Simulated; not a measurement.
# H_Br in LiBr: formation energy and charge states

H on a Br site (H_Br) in LiBr (Fm3̄m), in a supercell of 54 atoms, by r²SCAN, at geometries from PBEsol. Formation energies are given with chemical potentials of the pure elements. For Br that is the Br-rich limit. Other conditions shift all charge states alike, by an amount that depends on the compounds of H too. The solid line is the lowest formation energy, dotted lines continue each charge state, and the slope is the charge.

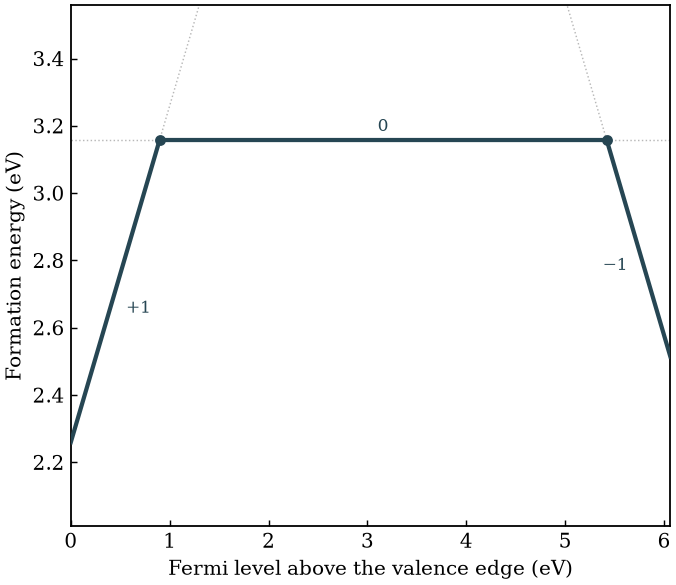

**Which charge state is the lowest with the Fermi level 4.9 eV above the valence edge, and what does the defect cost there?** 0, at 3.16 eV.

**Where is the level ε(0/−1)?** 5.42 eV above the valence edge, which is 0.64 eV below the conduction edge.

**Does it act as a donor or an acceptor when the Fermi level is in the middle of the gap?** Neither: it is neutral there.

Charge states from +1 to −1 were run. Charged states carry corrections for the periodic images and the potential's zero, of up to 0.39 eV. The gap is 6.06 eV in r²SCAN, as a rule still less than the measured one. H is taken from the pure element. If one of its compounds is more stable under these conditions, the defect costs more, by the same amount in every charge state.

Values given without a source come from calculations.

Wall times in the study that this comes from, which may hold more runs than are used here, all on 4 threads of Arm Neoverse N1, shared host:

| run | level | formula | atoms | charge | k-mesh | cutoff | wall time |
| --- | --- | --- | --- | --- | --- | --- | --- |
| SCF and fields at the nuclei | r2SCAN, spin-polarised | Li27HBr26 | 54 | -1 | 2×2×2 | 500 eV | 9.8 min |
| SCF | r2SCAN | Li27HBr26 | 54 | 0 | 2×2×2 | 500 eV | 2.8 min |
| SCF and fields at the nuclei | r2SCAN, spin-polarised | Li27HBr26 | 54 | +1 | 2×2×2 | 500 eV | 8.7 min |
| SCF and bands | r2SCAN | LiBr | 2 | 0 | 6×6×6 | 500 eV | 3.2 s |
| place-levels (post-processing) | r2SCAN | Li27HBr26 | 54 | 0 | – | – | 0.34 s |

Each time is that of one step. Some steps read the files of earlier runs, which need not all be listed here.
